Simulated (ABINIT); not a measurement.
Bethe–Salpeter calculation of KZnF3 (part 1 of 2)

System: KZnF3 (Pm-3m, 5 atoms in the cell).
Method: Kohn-Sham DFT of a periodic cell, PBE, SPMS NC PBE v1.0, BSE, no spin polarisation (ABINIT 10.8.3).

The structure derives from an entry of the Crystallography Open Database.

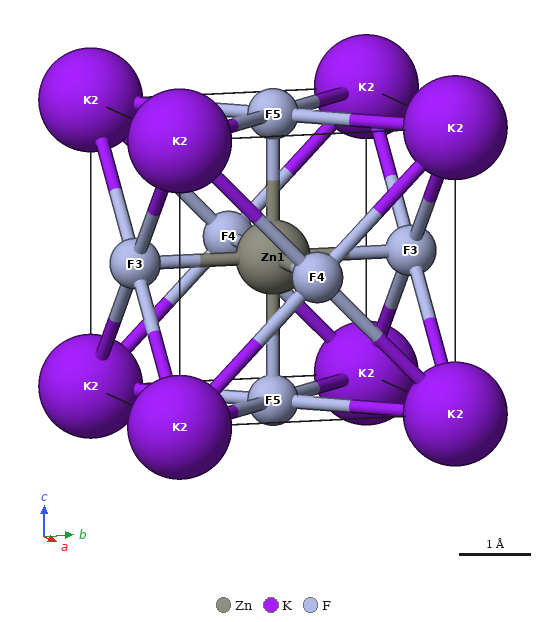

**Figure 1.** The structure (ball-and-stick view of the cell of the calculation, seen slightly off an axis; atoms are numbered from 1 in the order of the input). An atom can appear more than once, as a periodic image.

**Summary**

| quantity | value |
| --- | --- |
| outcome | converged |
| space group (tolerance 0.01 Å) | Pm-3m (221) |
| electrons treated | 50 |
| free energy | −8196.0488 eV |
| Fermi energy | 0.103 eV |
| pressure | 0.00 GPa |
| largest force (length of the vector) | under 0.001 eV/Å |
| hardware | 1 thread of AMD EPYC (Zen 5), 32 GiB of memory available, shared host |
| wall time | 5.3 min |
| peak memory | 1.3 GiB |

**Remarks**

Further notes kept with the run: Wrong value for nkref: nkref= 64 nkbz= 3072 nkbzmx =6144; Hacking the rottb tables!. Points of doubt noted for this run: k mesh coarse for spectra.

**The input**
```
ndtset 3

pp_dirpath "./"
pseudos "30_Zn_20_1.9_2.3_pbe_n_v1.0.psp8, 19_K_9_2.2_2.7_pbe_n_v1.0.psp8, 09_F_7_1.5_1.5_pbe_n_v1.0.psp8"

acell 3*1.0
rprim
     7.7898923746     0.0000000000     0.0000000000
     0.0000000000     7.7898923746     0.0000000000
     0.0000000000     0.0000000000     7.7898923746
ntypat 3
znucl 30 19 9
natom 5
typat 1 2 3 3 3
chkprim 0
chksymtnons 0
tolsym 1.0e-6
xred
            1/2            1/2            1/2
            0.0            0.0            0.0
            1/2            0.0            1/2
            0.0            1/2            1/2
            1/2            1/2            0.0

ecut 40.0
ecutsm 0.5

kptopt 1
ngkpt 4 4 4
nshiftk 1
shiftk 0.11 0.21 0.31
chksymbreak 0
istwfk *1

ixc 11

occopt 1

nstep 80
diemac 6.0

iomode 3
prteig 0
prtebands 0

nband1 25
tolvrs1 1.0e-12
prtden1 1
prtwf1 0
ngkpt1 4 4 4
nshiftk1 1
shiftk1 0.0 0.0 0.0

iscf2 -2
getden2 1
nband2 35
nbdbuf2 4
tolwfr2 1.0e-12
nstep2 120
prtden2 0

optdriver3 99
getwfk3 2
getden3 1
bs_calctype3 1
mbpt_sciss3 0.0 eV
bs_exchange_term3 1
bs_coulomb_term3 21
mdf_epsinf3 2.38
bs_coupling3 0
bs_algorithm3 2
bs_haydock_niter3 200
bs_haydock_tol3 0.02 0.0
bs_loband3 23
nband3 29
ecutwfn3 25.0
ecuteps3 3.0
bs_freq_mesh3 0.0 13.0 0.05 eV
zcut3 0.1 eV
inclvkb3 2
```

Launched with:
```bash
abinit run.abi > log 2>&1
```

**What the program printed**
```
.Version 10.8.3 of ABINIT
 DATASET    1 : space group Pm -3 m (#221); Bravais cP (primitive cubic)
================================================================================
 Values of the parameters that define the memory need for DATASET  1.
     intxc =       0    ionmov =       0      iscf =       7    lmnmax =       6
     lnmax =       6     mgfft =      48  mpssoang =       3    mqgrid =    3001
     natom =       5  nloc_mem =       1    nspden =       1   nspinor =       1
    nsppol =       1      nsym =      48    n1xccc =    2501    ntypat =       3
    occopt =       1   xclevel =       2
       mpw =        5832          nfft =      110592          nkpt =          10
================================================================================
================================================================================

 DATASET    2 : space group Pm -3 m (#221); Bravais cP (primitive cubic)
================================================================================
 Values of the parameters that define the memory need for DATASET  2.
     intxc =       0    ionmov =       0      iscf =      -2    lmnmax =       6
     lnmax =       6     mgfft =      48  mpssoang =       3    mqgrid =    3001
     natom =       5  nloc_mem =       1    nspden =       1   nspinor =       1
    nsppol =       1      nsym =      48    n1xccc =    2501    ntypat =       3
    occopt =       1   xclevel =       2
       mpw =        5742          nfft =      110592          nkpt =          64
================================================================================
================================================================================

 DATASET    3 : space group Pm -3 m (#221); Bravais cP (primitive cubic)
================================================================================
 Values of the parameters that define the memory need for DATASET  3.
     intxc =       0    ionmov =       0      iscf =       7    lmnmax =       6
     lnmax =       6     mgfft =      36  mpssoang =       3    mqgrid =    3001
     natom =       5  nloc_mem =       1    nspden =       1   nspinor =       1
    nsppol =       1      nsym =      48    n1xccc =    2501    ntypat =       3
    occopt =       1   xclevel =       2
       mpw =        2850          nfft =       46656          nkpt =          64
================================================================================
================================================================================

--------------------------------------------------------------------------------
------------- Echo of variables that govern the present computation ------------
--------------------------------------------------------------------------------
 -outvars: echo values of preprocessed input variables --------
            acell      1.0000000000E+00  1.0000000000E+00  1.0000000000E+00 Bohr
              amu      6.53900000E+01  3.90983000E+01  1.89984032E+01
  bs_coulomb_term1         11
  bs_coulomb_term2         11
  bs_coulomb_term3         21
     bs_freq_mesh1     0.00000000E+00  0.00000000E+00  3.67493222E-04 Hartree
     bs_freq_mesh2     0.00000000E+00  0.00000000E+00  3.67493222E-04 Hartree
     bs_freq_mesh3     0.00000000E+00  4.77741188E-01  1.83746611E-03 Hartree
 bs_haydock_niter1        100
 bs_haydock_niter2        100
 bs_haydock_niter3        200
        bs_loband1          0
        bs_loband2          0
        bs_loband3         23
          chkprim           0
      chksymbreak           0
      chksymtnons           0
           diemac      6.00000000E+00
             ecut1     4.00000000E+01 Hartree
             ecut2     4.00000000E+01 Hartree
             ecut3     2.50000000E+01 Hartree
          ecuteps1     0.00000000E+00 Hartree
          ecuteps2     0.00000000E+00 Hartree
          ecuteps3     3.00000000E+00 Hartree
           ecutsm      5.00000000E-01 Hartree
          ecutwfn1     0.00000000E+00 Hartree
          ecutwfn2     0.00000000E+00 Hartree
          ecutwfn3     2.50000000E+01 Hartree
           getden1          0
           getden2          1
           getden3          1
           getwfk1          0
           getwfk2          0
           getwfk3          2
             iscf1          7
             iscf2         -2
             iscf3          7
              ixc          11
           jdtset        1    2    3
                       outvar_i_n : Printing only first  50 k-points.
         kptrlatt        4    0    0      0    4    0      0    0    4
          kptrlen      3.11595695E+01
       mdf_epsinf1     0.00000000E+00
       mdf_epsinf2     0.00000000E+00
       mdf_epsinf3     2.38000000E+00
            natom           5
            nband1         25
            nband2         35
            nband3         29
           nbdbuf1          0
           nbdbuf2          4
           nbdbuf3          0
           ndtset           3
            ngfft1         48      48      48
            ngfft2         48      48      48
            ngfft3         36      36      36
             nkpt1         10
             nkpt2         64
             nkpt3         64
           npweps1          0
           npweps2          0
           npweps3        123
            nstep1         80
            nstep2        120
            nstep3         80
             nsym          48
           ntypat           3
        optdriver1          0
        optdriver2          0
        optdriver3         99
           prtden1          1
           prtden2          0
           prtden3          1
        prtebands           0
           prteig           0
            prtwf1          0
            prtwf2          1
            prtwf3          1
            rprim      7.7898923746E+00  0.0000000000E+00  0.0000000000E+00
                       0.0000000000E+00  7.7898923746E+00  0.0000000000E+00
                       0.0000000000E+00  0.0000000000E+00  7.7898923746E+00
           shiftk1     0.00000000E+00  0.00000000E+00  0.00000000E+00
           shiftk2     1.10000000E-01  2.10000000E-01  3.10000000E-01
           shiftk3     1.10000000E-01  2.10000000E-01  3.10000000E-01
          spgroup         221
           tolsym      1.00000000E-06
           tolvrs1     1.00000000E-12
           tolvrs2     0.00000000E+00
           tolvrs3     0.00000000E+00
           tolwfr1     0.00000000E+00
           tolwfr2     1.00000000E-12
           tolwfr3     0.00000000E+00
            typat      1  2  3  3  3
                       outvars : Printing only first  50 k-points.
           xangst      2.0611167586E+00  2.0611167586E+00  2.0611167586E+00
                       0.0000000000E+00  0.0000000000E+00  0.0000000000E+00
                       2.0611167586E+00  0.0000000000E+00  2.0611167586E+00
                       0.0000000000E+00  2.0611167586E+00  2.0611167586E+00
                       2.0611167586E+00  2.0611167586E+00  0.0000000000E+00
            xcart      3.8949461873E+00  3.8949461873E+00  3.8949461873E+00
                       0.0000000000E+00  0.0000000000E+00  0.0000000000E+00
                       3.8949461873E+00  0.0000000000E+00  3.8949461873E+00
                       0.0000000000E+00  3.8949461873E+00  3.8949461873E+00
                       3.8949461873E+00  3.8949461873E+00  0.0000000000E+00
             xred      5.0000000000E-01  5.0000000000E-01  5.0000000000E-01
                       0.0000000000E+00  0.0000000000E+00  0.0000000000E+00
                       5.0000000000E-01  0.0000000000E+00  5.0000000000E-01
                       0.0000000000E+00  5.0000000000E-01  5.0000000000E-01
                       5.0000000000E-01  5.0000000000E-01  0.0000000000E+00
             zcut1     3.67493260E-03 Hartree
             zcut2     3.67493260E-03 Hartree
             zcut3     3.67493222E-03 Hartree
            znucl       30.00000   19.00000    9.00000

================================================================================

 chkinp: Checking input parameters for consistency, jdtset=   1.

 chkinp: Checking input parameters for consistency, jdtset=   2.

 chkinp: Checking input parameters for consistency, jdtset=   3.

================================================================================
== DATASET  1 ==================================================================

--- !DatasetInfo
iteration_state: {dtset: 1, }
dimensions: {natom: 5, nkpt: 10, mband: 25, nsppol: 1, nspinor: 1, nspden: 1, mpw: 5832, }
cutoff_energies: {ecut:  40.0, pawecutdg:  -1.0, }
electrons: {nelect:   5.00000000E+01, charge:   0.00000000E+00, occopt:   1.00000000E+00, tsmear:   1.00000000E-02, }
meta: {optdriver: 0, ionmov: 0, optcell: 0, iscf: 7, paral_kgb: 0, }
...

 Exchange-correlation functional for the present dataset will be:
  GGA: Perdew-Burke-Ernzerhof functional - ixc=11
  J.P.Perdew, K.Burke, M.Ernzerhof, PRL 77, 3865 (1996)

 Real(R)+Recip(G) space primitive vectors, cartesian coordinates (Bohr,Bohr^-1):
 R(1)=  7.7898924  0.0000000  0.0000000  G(1)=  0.1283715  0.0000000  0.0000000
 R(2)=  0.0000000  7.7898924  0.0000000  G(2)=  0.0000000  0.1283715  0.0000000
 R(3)=  0.0000000  0.0000000  7.7898924  G(3)=  0.0000000  0.0000000  0.1283715
 Unit cell volume ucvol=  4.7270955E+02 bohr^3
 Angles (23,13,12)=  9.00000000E+01  9.00000000E+01  9.00000000E+01 degrees

 getcut: wavevector=  0.0000  0.0000  0.0000  ngfft=  48  48  48
         ecut(hartree)=     40.000   => boxcut(ratio)=   2.16429

--- Pseudopotential description ------------------------------------------------
- pspini: atom type   1  psp file is ./30_Zn_20_1.9_2.3_pbe_n_v1.0.psp8
  30.00000  20.00000    220722                znucl, zion, pspdat
    8   11    2    4       600   0.00000      pspcod,pspxc,lmax,lloc,mmax,r2well
    5.99000000000000    2.50000000000000    0.00000000000000   rchrg,fchrg,qchrg
     nproj     2     2     2
     extension_switch     1

- pspini: atom type   2  psp file is ./19_K_9_2.2_2.7_pbe_n_v1.0.psp8
  19.00000   9.00000    210704                znucl, zion, pspdat
    8   11    2    4       400   0.00000      pspcod,pspxc,lmax,lloc,mmax,r2well
    3.99000000000000    5.00000000000000    0.00000000000000   rchrg,fchrg,qchrg
     nproj     2     2     2
     extension_switch     1

- pspini: atom type   3  psp file is ./09_F_7_1.5_1.5_pbe_n_v1.0.psp8
   9.00000   7.00000    211015                znucl, zion, pspdat
    8   11    2    4       600   0.00000      pspcod,pspxc,lmax,lloc,mmax,r2well
    5.99000000000000    2.50000000000000    0.00000000000000   rchrg,fchrg,qchrg
     nproj     2     2     1
     extension_switch     1

   3.78462324E+03                                ecore*ucvol(ha*bohr**3)
--------------------------------------------------------------------------------

================================================================================

--- !BeginCycle
iteration_state: {dtset: 1, }
solver: {iscf: 7, nstep: 80, nline: 4, wfoptalg: 0, }
tolerances: {tolvrs: 1.00E-12, }
...

     iter   Etot(hartree)      deltaE(h)  residm     vres2
 ETOT  1  -282.20260524056    -2.822E+02 1.113E+00 8.062E+04
 ETOT  2  -274.56816253638     7.634E+00 2.101E+00 2.032E+05
 ETOT  3  -295.53052603296    -2.096E+01 1.358E+00 3.056E+04
 ETOT  4  -299.62008529105    -4.090E+00 5.256E-01 7.712E+03
 ETOT  5  -300.52661822508    -9.065E-01 6.504E-01 4.523E+03
 ETOT  6  -300.75099530184    -2.244E-01 4.422E-01 4.023E+03
 ETOT  7  -300.89131663838    -1.403E-01 1.582E-02 3.298E+03
 ETOT  8  -301.09261455439    -2.013E-01 1.113E-03 1.662E+03
 ETOT  9  -301.10730414270    -1.469E-02 9.469E-05 1.315E+03
 ETOT 10  -301.16844858280    -6.114E-02 1.432E-03 5.210E+02
 ETOT 11  -301.19184670602    -2.340E-02 1.033E-03 1.380E+02
 ETOT 12  -301.18741385195     4.433E-03 1.819E-03 7.028E+01
 ETOT 13  -301.19692326571    -9.509E-03 2.727E-04 1.154E+01
 ETOT 14  -301.19913499981    -2.212E-03 7.007E-05 9.211E-01
 ETOT 15  -301.19922704472    -9.204E-05 9.511E-06 1.194E-01
 ETOT 16  -301.19923864044    -1.160E-05 4.600E-07 3.904E-03
 ETOT 17  -301.19923964006    -9.996E-07 2.818E-08 6.264E-05
 ETOT 18  -301.19923965074    -1.068E-08 1.692E-09 1.019E-06
 ETOT 19  -301.19923965084    -9.868E-11 2.222E-11 4.817E-07
 ETOT 20  -301.19923965101    -1.718E-10 5.994E-12 3.410E-09
 ETOT 21  -301.19923965100     1.205E-11 4.614E-13 8.908E-10
 ETOT 22  -301.19923965100    -1.023E-12 4.932E-14 2.181E-11
 ETOT 23  -301.19923965101    -1.114E-11 3.108E-15 2.539E-12
 ETOT 24  -301.19923965101     2.842E-13 4.349E-16 1.021E-13

 At SCF step   24       vres2   =  1.02E-13 < tolvrs=  1.00E-12 =>converged.

 Cartesian components of stress tensor (hartree/bohr^3)
  sigma(1 1)=  1.80926087E-08  sigma(3 2)=  0.00000000E+00
  sigma(2 2)=  1.80926087E-08  sigma(3 1)=  0.00000000E+00
  sigma(3 3)=  1.80926087E-08  sigma(2 1)=  0.00000000E+00

--- !ResultsGS
iteration_state: {dtset: 1, }
comment   : Summary of ground state results
lattice_vectors:
- [  7.7898924,   0.0000000,   0.0000000, ]
- [  0.0000000,   7.7898924,   0.0000000, ]
- [  0.0000000,   0.0000000,   7.7898924, ]
lattice_lengths: [   7.78989,    7.78989,    7.78989, ]
lattice_angles: [ 90.000,  90.000,  90.000, ] # degrees, (23, 13, 12)
lattice_volume:   4.7270955E+02
convergence: {deltae:  2.842E-13, res2:  1.021E-13, residm:  4.349E-16, diffor: null, }
etotal    :  -3.01199240E+02
entropy   :   0.00000000E+00
fermie    :   3.76723520E-03
cartesian_stress_tensor: # hartree/bohr^3
- [  1.80926087E-08,   0.00000000E+00,   0.00000000E+00, ]
- [  0.00000000E+00,   1.80926087E-08,   0.00000000E+00, ]
- [  0.00000000E+00,   0.00000000E+00,   1.80926087E-08, ]
pressure_GPa:  -5.3230E-04
xred      :
- [  5.0000E-01,   5.0000E-01,   5.0000E-01, Zn]
- [  0.0000E+00,   0.0000E+00,   0.0000E+00,  K]
- [  5.0000E-01,   0.0000E+00,   5.0000E-01,  F]
- [  0.0000E+00,   5.0000E-01,   5.0000E-01,  F]
- [  5.0000E-01,   5.0000E-01,   0.0000E+00,  F]
cartesian_forces: # hartree/bohr
- [ -0.00000000E+00,  -0.00000000E+00,  -0.00000000E+00, ]
- [ -0.00000000E+00,  -0.00000000E+00,  -0.00000000E+00, ]
- [ -0.00000000E+00,  -0.00000000E+00,  -0.00000000E+00, ]
- [ -0.00000000E+00,  -0.00000000E+00,  -0.00000000E+00, ]
- [ -0.00000000E+00,  -0.00000000E+00,  -0.00000000E+00, ]
force_length_stats: {min:   0.00000000E+00, max:   0.00000000E+00, mean:   0.00000000E+00, }
...

 Integrated electronic density in atomic spheres:
 ------------------------------------------------
 Atom  Sphere_radius  Integrated_density
    1        2.00000         18.04186278
    2        2.00000          6.91766633
    3        2.00000          7.04501294
    4        2.00000          7.04501294
    5        2.00000          7.04501294
================================================================================
```
